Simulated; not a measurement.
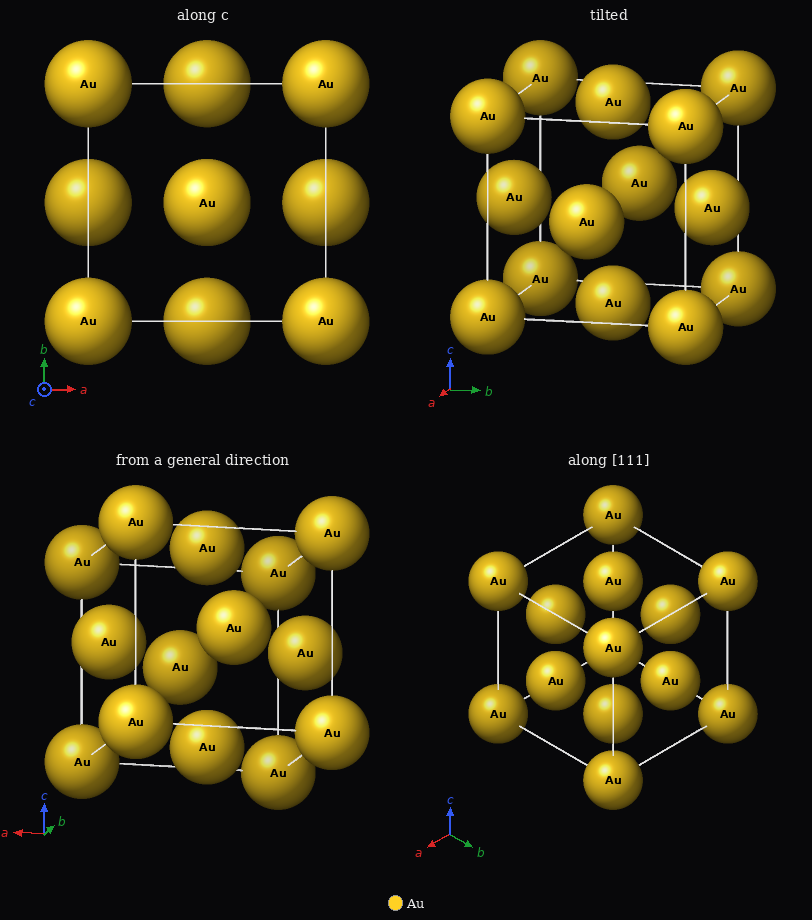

This spheres-only model is shown along the c axis, slightly off an axis, from a general direction and along [111]. The box is the conventional unit cell; atoms on or close to its faces, edges and corners are drawn wherever they repeat.

The cell is given by a = 4.123 Å, b = 4.123 Å, c = 4.123 Å, α = 90.00°, β = 90.00°, γ = 90.00°.

**How many atoms belong to the cell?**

4 (gold), counting shared atoms by their share.

**Name the lattice type.**

Face-centred cubic.

**Space group?**

Fm-3m (No. 225), with Au on 4a.

**What is the name of this structure type?**

Face-centred cubic (Cu type).

Starting structure: a structure as deposited in the Crystallography Open Database. Earlier steps of the study may have refined or changed the cell and positions. The program was used for an electronic-structure calculation on it.

Timing: the run behind this took 0.38 s of wall time on 4 threads (processor not recorded). The program was a development build.
